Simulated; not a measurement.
# MgF2 (P4_2/mnm): Be_Mg, q = 0

One charge state (0) of a substitutional impurity in MgF2 (P4_2/mnm), run in a cell of 72 host atoms with 1 Mg taken out and 1 Be put in.

Method: plane-wave PAW DFT, PBEsol; relaxation and single points of a defect supercell.

## (1) Set-up

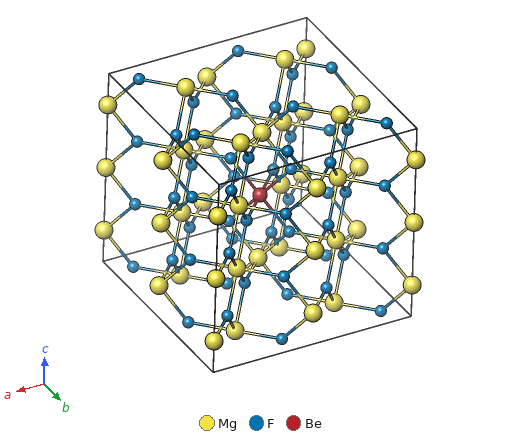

The starting structure, seen from a free direction (magnesium yellow, fluorine blue, beryllium red). Some periodic images of atoms are drawn too.

The cell holds 72 atoms: 23 Mg, 48 F and 1 Be. Cell: a = 9.279 Å, b = 9.279 Å, c = 9.191 Å, α = 90.0°, β = 90.0°, γ = 90.0°. It derives from MgF2 (space group P4_2/mnm). Nearest the centre at fractional (0.500, 0.500, 0.667): Be68 at 0.00 Å, F15 at 1.99 Å, F71 at 1.99 Å, F28 at 2.00 Å, F54 at 2.00 Å, F34 at 2.00 Å, F48 at 2.00 Å, Mg62 at 3.06 Å.

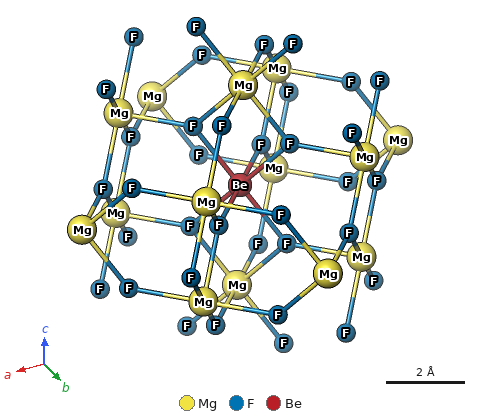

The atoms within 5 Å of the centre.

Coordinates:

```xyz
72
Lattice="9.2787 0.0000 0.0000 0.0000 9.2787 0.0000 0.0000 0.0000 9.1909" Properties=species:S:1:pos:R:3 pbc="T T T"
Mg    2.3197    2.3197    1.5318
Mg    0.0000    0.0000    0.0000
F     3.2315    3.2315    0.0000
F     3.7276    0.9118    1.5318
F     1.4079    1.4079    0.0000
F     0.9118    3.7276    1.5318
Mg    2.3197    2.3197    4.5955
Mg    0.0000    0.0000    3.0636
F     3.2315    3.2315    3.0636
F     3.7276    0.9118    4.5955
F     1.4079    1.4079    3.0636
F     0.9118    3.7276    4.5955
Mg    2.3197    2.3197    7.6591
Mg    0.0000    0.0000    6.1273
F     3.2315    3.2315    6.1273
F     3.7276    0.9118    7.6591
F     1.4079    1.4079    6.1273
F     0.9118    3.7276    7.6591
Mg    2.3197    6.9591    1.5318
Mg    0.0000    4.6394    0.0000
F     3.2315    7.8709    0.0000
F     3.7276    5.5512    1.5318
F     1.4079    6.0472    0.0000
F     0.9118    8.3669    1.5318
Mg    2.3197    6.9591    4.5955
Mg    0.0000    4.6394    3.0636
F     3.2315    7.8709    3.0636
F     3.7276    5.5512    4.5955
F     1.4079    6.0472    3.0636
F     0.9118    8.3669    4.5955
Mg    2.3197    6.9591    7.6591
Mg    0.0000    4.6394    6.1273
F     3.2315    7.8709    6.1273
F     3.7276    5.5512    7.6591
F     1.4079    6.0472    6.1273
F     0.9118    8.3669    7.6591
Mg    6.9591    2.3197    1.5318
Mg    4.6394    0.0000    0.0000
F     7.8709    3.2315    0.0000
F     8.3669    0.9118    1.5318
F     6.0472    1.4079    0.0000
F     5.5512    3.7276    1.5318
Mg    6.9591    2.3197    4.5955
Mg    4.6394    0.0000    3.0636
F     7.8709    3.2315    3.0636
F     8.3669    0.9118    4.5955
F     6.0472    1.4079    3.0636
F     5.5512    3.7276    4.5955
Mg    6.9591    2.3197    7.6591
Mg    4.6394    0.0000    6.1273
F     7.8709    3.2315    6.1273
F     8.3669    0.9118    7.6591
F     6.0472    1.4079    6.1273
F     5.5512    3.7276    7.6591
Mg    6.9591    6.9591    1.5318
Mg    4.6394    4.6394    0.0000
F     7.8709    7.8709    0.0000
F     8.3669    5.5512    1.5318
F     6.0472    6.0472    0.0000
F     5.5512    8.3669    1.5318
Mg    6.9591    6.9591    4.5955
Mg    4.6394    4.6394    3.0636
F     7.8709    7.8709    3.0636
F     8.3669    5.5512    4.5955
F     6.0472    6.0472    3.0636
F     5.5512    8.3669    4.5955
Mg    6.9591    6.9591    7.6591
Be    4.6394    4.6394    6.1273
F     7.8709    7.8709    6.1273
F     8.3669    5.5512    7.6591
F     6.0472    6.0472    6.1273
F     5.5512    8.3669    7.6591
```

Screening for the image-charge correction: ε∞ = (2.03, 2.03, 2.06), ε0 = (5.73, 5.73, 4.84), from a response run on this crystal (DFPT, PBEsol) at that run's own cell.

The cell's shortest repeat is 9.2 Å.

## (2) Geometry, PBEsol

Random displacements of about 0.05 Å break the site symmetry at the start, so that the relaxation can reach a distorted minimum if there is one. Forces are taken at one point at (¼, ¼, ¼).

q0.relax/input.yaml reads:

```yaml
crystal:
  lattice:
    - [4.63936861, 0.0, 0.0]
    - [0.0, 4.63936861, 0.0]
    - [0.0, 0.0, 3.06364118]
  atoms:
    - { symbol: Mg, position: [0.5, 0.5, 0.5] }
    - { symbol: Mg, position: [0.0, 0.0, 0.0] }
    - { symbol: F, position: [0.69653738, 0.69653738, 0.0] }
    - { symbol: F, position: [0.80346262, 0.19653738, 0.5] }
    - { symbol: F, position: [0.30346262, 0.30346262, 0.0] }
    - { symbol: F, position: [0.19653738, 0.80346262, 0.5] }
  supercell: [2, 2, 3]
  defects: [{ substitution: { at: 67, symbol: Be } }]
basis:
  ecutwfc: 420
  xc_grid: 2
hamiltonian:
  xc: pbesol
  pseudopotentials: { kind: paw, paw: { folder: soft_1 }, xc_functional: pbe }
kpoints:
  mp_grid: { grid: [1, 1, 1], shift: [0.25, 0.25, 0.25] }
scf:
  occupations: { method: fixed }
  max_iter: 60
output:
  forces: true
  charged_corrections: { epsilon: [2.03, 2.03, 2.06], static_epsilon: [5.73, 5.73, 4.84] }
relax:
  f_tol: 0.02
  max_steps: 80
  random_displacement: { amplitude: 0.05, seed: 3488 }
checkpoint:
  write: "../q0.relax.run"
  compress: false
  write_wavefunctions: true
  write_every: 100000
```

Command:

```sh
$ dft run input.yaml --threads 4 --pin off --max-ram 7536MiB --backend cpu --events-out ev --progress --plain --runs-dir out
```

Numbers of over 12 decimals in the logs are rounded to 6 here.

What it wrote:

```text
[... repeated set-up lines and file paths are left out, and long positions are rounded to six places ...]
Engine: dft, aarch64-unknown-linux-gnu
Pseudopotentials: kind: paw
Pseudopotential: Mg, paw, valence charge 10, recommended cutoff 420 eV (normal), soft_1/Mg.paw
Pseudopotential: F, paw, valence charge 7, recommended cutoff 420 eV (normal), soft_1/F.paw
Pseudopotential: Be, paw, valence charge 2, recommended cutoff 420 eV (normal), soft_1/Be.paw
Functional definition: PBEsol
  exchange = pbesol_x
  correlation = pbesol_c
Crystal: 72 atoms, lattice volume = 791.292 Å³
Basis set: ecut = 420 eV, 15483 PW (Γ), exchange–correlation on 128×128×128 points (8 copies of the dense FFT grid, shifted against one another)
Bands: 356, of which v1, the nominal top of the filled ones, is band 284 counted from 1 (283 counted from 0)
Symmetry: 1 space group operations
k-points: 1
Non-local potential: Mg, projectors of the file, l = 0: 3, l = 1: 2, l = 2: 1
Non-local potential: F, projectors of the file, l = 0: 2, l = 1: 2, l = 2: 1
Non-local potential: Be, projectors of the file, l = 0: 2, l = 1: 2, l = 2: 1
PAW form: soft (Blöchl's): semilocal exchange-correlation on the pseudo side does not see the compensation charge
PAW frozen core: Mg, regenerated for the run's functional, and the local potential with it (the file was generated under x = pbe(κ = 0.804, μ = 0.219515), c = pbe(β = 0.066725))
PAW frozen core: F, regenerated for the run's functional, and the local potential with it (the file was generated under x = pbe(κ = 0.804, μ = 0.219515), c = pbe(β = 0.066725))
PAW frozen core: Be, regenerated for the run's functional, and the local potential with it (the file was generated under x = pbe(κ = 0.804, μ = 0.219515), c = pbe(β = 0.066725))
PAW one-centre angular grid: Mg, 110 points (default); XC on 64 Gauss nodes
PAW one-centre angular grid: F, 110 points (default); XC on 64 Gauss nodes
PAW one-centre angular grid: Be, 110 points (default); XC on 64 Gauss nodes
Initial density: superposition of atomic densities (chi_scale 0.1, normalization cell, long waves kept (reshape's long-wave potential 0.39 eV rms))
Initial wavefunctions: pseudopotential atomic-orbital guess
Functional: x = pbesol(κ = 0.804, μ = 0.123457), c = pbesol(β = 0.046)
SCF iter   1: F=—  HF=-82631.893015 eV  |F-HF|=—  |Δ(HF+E_count)|=         —  Δρ=1.15e-1  dr2=7.39e1  ethr=3.10e-3  ⟨swp⟩=5.0  Hψ=1192  notcnv=0  defer=69
preconditioner: auto → Resta (q_TF=auto, 2.582 Å⁻¹)  ε∞=3.0  [insulator: Δε(μ)=5.079 eV  Ē_g=18.334 eV  n_scr=250 (ndim 8)  ℏωp=25.9 eV  f_vac=0.004  ε∞_Penn≈3.0]
SCF iter   2: F=—  HF=-82609.641087 eV  |F-HF|=—  |Δ(HF+E_count)|=    2.23e1  Δρ=4.77e-2  dr2=1.68e1  ethr=3.10e-3  ⟨swp⟩=3.0  Hψ=647  notcnv=0  defer=68
SCF iter   3: F=—  HF=-82606.114861 eV  |F-HF|=—  |Δ(HF+E_count)|=    3.53e0  Δρ=1.91e-2  dr2=3.04e0  ethr=2.96e-3  ⟨swp⟩=3.0  Hψ=644  notcnv=0  defer=68
SCF iter   4: F=—  HF=-82605.337576 eV  |F-HF|=—  |Δ(HF+E_count)|=   7.77e-1  Δρ=4.47e-3  dr2=1.80e-1  ethr=5.35e-4  ⟨swp⟩=4.0  Hψ=439  notcnv=0  defer=70
SCF iter   5: F=—  HF=-82605.331739 eV  |F-HF|=—  |Δ(HF+E_count)|=   5.84e-3  Δρ=1.69e-3  dr2=1.72e-2  ethr=3.16e-5  ⟨swp⟩=3.0  Hψ=484  notcnv=0  defer=70
SCF iter   6: F=—  HF=-82605.340519 eV  |F-HF|=—  |Δ(HF+E_count)|=   8.78e-3  Δρ=1.18e-3  dr2=6.07e-3  ethr=3.03e-6  ⟨swp⟩=3.0  Hψ=484  notcnv=0  defer=70
SCF iter   7: F=—  HF=-82605.342370 eV  |F-HF|=—  |Δ(HF+E_count)|=   1.85e-3  Δρ=1.46e-4  dr2=1.13e-4  ethr=1.07e-6  ⟨swp⟩=2.0  Hψ=573  notcnv=0  defer=70
SCF iter   8: F=—  HF=-82605.342589 eV  |F-HF|=—  |Δ(HF+E_count)|=   2.19e-4  Δρ=5.60e-5  dr2=1.38e-5  ethr=1.99e-8  ⟨swp⟩=2.0  Hψ=523  notcnv=0  defer=70
SCF iter   9: F=-82605.342589 eV  HF=-82605.342589 eV  |F-HF|=5.91e-8  |Δ(HF+E_count)|=   7.92e-8  Δρ=1.94e-5  dr2=1.86e-6  ethr=1.76e-9  ⟨swp⟩=4.0  Hψ=1028  notcnv=0
SCF 1 converged in 9 iterations: F = -82605.342589 eV  dr2 = 1.86e-6
  greatest PAW one-centre occupation: 1.000 electrons in one spin orbital (limit 2), on the Mg atom at site 0 (counted from 0), in its partial waves of l = 0
relax step   1: F+E_penalty+E_count = -82605.34258877 eV  Δ(F+E_penalty+E_count) = +0.000e0 eV  max|allowed force component| = 1.707e0 eV/Å  Δτ_max = 0.0000 Å  (9 SCF iters, dr2 threshold 1.00e-5 eV, accepted)
[... the SCF cycles and remarks between the steps are left out from here to the last step ...]
relax step   2: F+E_penalty+E_count = -82606.31525850 eV  Δ(F+E_penalty+E_count) = -9.727e-1 eV  max|allowed force component| = 1.052e0 eV/Å  Δτ_max = 0.1059 Å  (5 SCF iters, dr2 threshold 1.00e-4 eV, accepted)
relax step   3: F+E_penalty+E_count = -82606.94117295 eV  Δ(F+E_penalty+E_count) = -6.259e-1 eV  max|allowed force component| = 1.473e-1 eV/Å  Δτ_max = 0.0970 Å  (5 SCF iters, dr2 threshold 6.92e-5 eV, accepted)
relax step   4: F+E_penalty+E_count = -82606.96229940 eV  Δ(F+E_penalty+E_count) = -2.113e-2 eV  max|allowed force component| = 7.123e-2 eV/Å  Δτ_max = 0.0285 Å  (6 SCF iters, dr2 threshold 1.36e-6 eV, accepted)
SCF iter   1: F=—  HF=-82606.963795 eV  |F-HF|=—  |Δ(HF+E_count)|=         —  Δρ=9.71e-4  dr2=4.36e-3  ethr=1.35e-5  ⟨swp⟩=5.0  Hψ=679  notcnv=0  defer=70
SCF iter   2: F=—  HF=-82606.963094 eV  |F-HF|=—  |Δ(HF+E_count)|=   7.01e-4  Δρ=5.16e-4  dr2=1.34e-3  ethr=7.67e-7  ⟨swp⟩=2.0  Hψ=380  notcnv=0  defer=70
SCF iter   3: F=—  HF=-82606.962870 eV  |F-HF|=—  |Δ(HF+E_count)|=   2.24e-4  Δρ=1.72e-4  dr2=1.51e-4  ethr=2.36e-7  ⟨swp⟩=2.0  Hψ=550  notcnv=0  defer=70
SCF iter   4: F=—  HF=-82606.962817 eV  |F-HF|=—  |Δ(HF+E_count)|=   5.33e-5  Δρ=4.20e-5  dr2=9.54e-6  ethr=2.66e-8  ⟨swp⟩=2.0  Hψ=480  notcnv=0  defer=68
SCF iter   5: F=—  HF=-82606.964532 eV  |F-HF|=—  |Δ(HF+E_count)|=   1.71e-3  Δρ=8.15e-6  dr2=4.72e-7  ethr=1.68e-9  ⟨swp⟩=2.0  Hψ=537  notcnv=0  defer=68
SCF iter   6: F=—  HF=-82606.964532 eV  |F-HF|=—  |Δ(HF+E_count)|=   1.27e-7  Δρ=4.75e-6  dr2=1.04e-7  ethr=1.76e-11  ⟨swp⟩=4.0  Hψ=1201  notcnv=0
SCF iter   7: F=-82606.964532 eV  HF=-82606.964532 eV  |F-HF|=1.62e-9  |Δ(HF+E_count)|=   8.37e-9  Δρ=1.59e-6  dr2=1.27e-8  ethr=1.76e-11  ⟨swp⟩=4.0  Hψ=921  notcnv=0
SCF 5 converged in 7 iterations: F = -82606.964532 eV  dr2 = 1.27e-8
relax step   5: F+E_penalty+E_count = -82606.96453174 eV  Δ(F+E_penalty+E_count) = -2.232e-3 eV  max|allowed force component| = 8.447e-3 eV/Å  Δτ_max = 0.0296 Å  (7 SCF iters, accepted)
NSCF: frozen V_eff on 1 k-points
the band table was solved once a step of the walk had ended and its energy, with any forces and stress, was formed, with the checks that follow a solve (1507 applications of the Hamiltonian). They found nothing against the state; [...]
SCF converged after 7 iterations
Free energy (F): -82606.964532 eV
Harris-Foulkes:  -82606.964532 eV  (|F-HF|=1.62e-9)
Internal energy: -82606.964532 eV  (E = F + TS)
E sigma→0 (E₀):  -82606.964532 eV
Fermi energy:    2.131214 eV
--- Per-component energies (eV) ---
  E_band       = -9612.828389
  E_kinetic    = 11185.568910
  E_local      = -64917.532124  (includes V_loc(G=0)·N_el)
  E_nonlocal   = 8694.453672
  E_hartree    = 22720.554604
  E_xc         = -4297.114415
  E_vxc        = -5544.768615  (∫ρ·V_xc dr)
  E_paw        = -16240.850615  (= ΣΔE_a)
  E_vpaw       = -4471.687610  (= ΣTr[D̂ρ^β])
  E_aug_tail   = 0.031688  (compensation charges beyond the density's cutoff)
  E_ewald      = -39755.476865
  E_core_change = 3.400612  (= ΣΔE_core)
  E_smearing   = -0.000000  (= −TS)
  E_closure    = -0.000000  (closes the sum)
  Σ components = -82606.964532   (vs F -82606.964532, Δ=0.00e0)
--- Forces (eV/Å), atoms counted from 1 ---
  atom   1  Mg     0.00032560    -0.00180580     0.00061624
  atom   2  Mg     0.00077018     0.00197985     0.00001216
  [... 12 atoms left out ...]
  atom  15  F     -0.00376280    -0.00259559    -0.00085486
  [... 12 atoms left out ...]
  atom  28  F      0.00596412    -0.00776205     0.00052341
  [... 5 atoms left out ...]
  atom  34  F      0.00427595    -0.00524937    -0.00142394
  atom  35  F     -0.00157248     0.00008583    -0.00062432
  [... 12 atoms left out ...]
  atom  48  F     -0.00196821     0.00421074     0.00254009
  [... 5 atoms left out ...]
  atom  54  F     -0.00165316     0.00229550    -0.00189721
  [... 1 atom left out ...]
  atom  56  Mg    -0.00126547     0.00268395     0.00715432
  [... 5 atoms left out ...]
  atom  62  Mg    -0.00083926     0.00156086    -0.00844672
  [... 5 atoms left out ...]
  atom  68  Be     0.00721206     0.00520856     0.00109693
  [... 2 atoms left out ...]
  atom  71  F     -0.00230660    -0.00054383     0.00026481
  [... 1 atom left out ...]
  max |Σ_I F_I| component: 5.96e-5 eV/Å
--- Band table (eV) ---
  k-point 0: bands = ["-68.5128", "-68.5118", "-68.4341", "-68.4270", [... 348 left out ...] "17.5955", "17.6093", "17.6641", "17.6854"]
--- Relaxed structure (5 steps of the walk, 5 accepted, 0 SCFs on fresh bases) ---
  F+E_penalty+E_count = -82606.96453174 eV   max|allowed force component| = 8.447e-3 eV/Å
  atoms:
    - { symbol: Mg, position: [0.249818, 0.249939, 0.166464] }
    - { symbol: Mg, position: [-2.1975334868154035e-5, 1.3055438873729204e-5, -0.001223] }
    [... 12 atoms left out ...]
    - { symbol: F, position: [0.359701, 0.360038, 0.666480] }
    [... 12 atoms left out ...]
    - { symbol: F, position: [0.407682, 0.592004, 0.519792] }
    [... 5 atoms left out ...]
    - { symbol: F, position: [0.407713, 0.591939, 0.813160] }
    - { symbol: F, position: [0.149292, 0.653049, 0.666497] }
    [... 12 atoms left out ...]
    - { symbol: F, position: [0.591613, 0.407592, 0.519652] }
    [... 5 atoms left out ...]
    - { symbol: F, position: [0.591644, 0.407605, 0.813302] }
    [... 1 atom left out ...]
    - { symbol: Mg, position: [0.500176, 0.500086, -0.006617] }
    [... 5 atoms left out ...]
    - { symbol: Mg, position: [0.500160, 0.500101, 0.339587] }
    [... 5 atoms left out ...]
    - { symbol: Be, position: [0.497546, 0.498049, 0.666465] }
    [... 2 atoms left out ...]
    - { symbol: F, position: [0.641528, 0.641409, 0.666459] }
    [... 1 atom left out ...]
```

Run time: 56 s. Hardware: 4 threads of Arm Neoverse V2, shared host; peak memory 1.8 GiB; 3.5 min of CPU time.

The steps of the relaxation:

```
step  energy less that of the first step (eV)  largest force component (eV/Å)
   1                                   0.0000                          1.7075
   2                                  -0.9727                          1.0523
   3                                  -1.5986                          0.1473
   4                                  -1.6197                          0.0712
   5                                  -1.6219                          0.0084
```

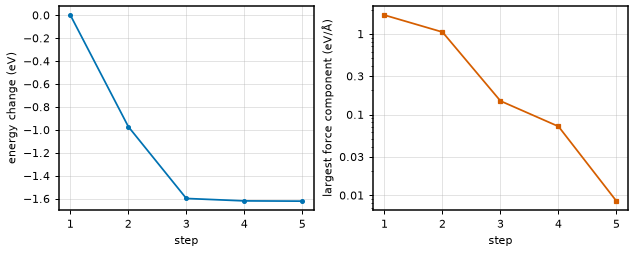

Energy and largest force along the relaxation.

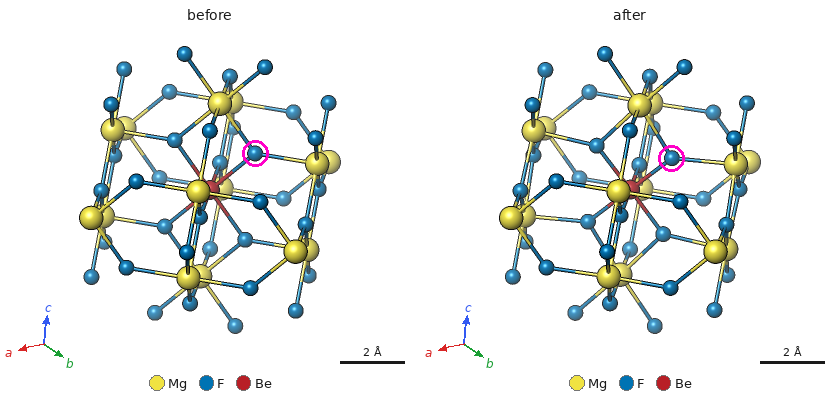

Before and after: the atoms that start within 5 Å of the centre. F34, which moves most, is ringed if it is among them.

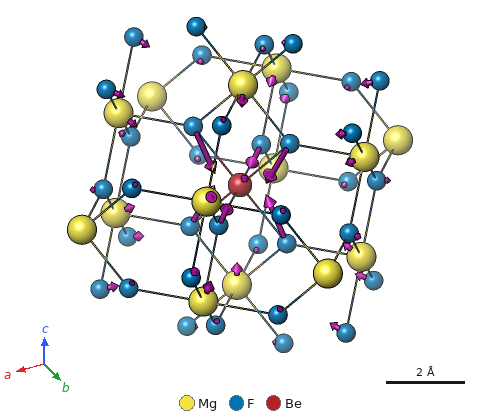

Displacements in the relaxation from the typed sites near the centre, exaggerated, the mean shift taken out; the longest in the cell stands for 0.20 Å.

The atoms that moved most (Å, from the sites as typed, ahead of the random displacement, the mean shift of all atoms taken out):

```
atom      dx      dy      dz  length
 F34   0.055  -0.060  -0.184   0.201
 F28   0.055  -0.060   0.184   0.201
 F54  -0.062   0.053  -0.182   0.200
 F48  -0.062   0.053   0.182   0.200
 F15   0.105   0.108   0.000   0.151
 F71  -0.095  -0.097   0.000   0.136
Mg67  -0.043  -0.043  -0.019   0.063
Mg61  -0.043  -0.043   0.019   0.063
```

The largest force component ends at 0.0084 eV/Å, within the tolerance of 0.02 eV/Å. The energy fell by 1.62 eV, counted from the randomly displaced start.

Neighbours of Be68 at the end:

```
atom  distance (Å)
 F34         1.809
 F28         1.809
 F15         1.810
 F48         1.813
 F54         1.813
 F71         1.885
Mg62         3.004
Mg56         3.005
```

(Part 1 of 2 ends here.)

[Logs are printed without paths, hosts, clocks, repeated set-up lines and the standing remarks that a program may print on its own settings, such as how far it seeks lower states.]

[Hosts, paths, dates, database ids (printed as entryN), source tags and the programs' standing remarks are cut or masked in the printed files.]

[A defect's name tells the site on which it was built; relaxed atoms can leave that site.]

[For some hosts the program warned that the k-mesh of the response run may be too coarse for force constants and the static dielectric constant; such warnings are not shown here.]
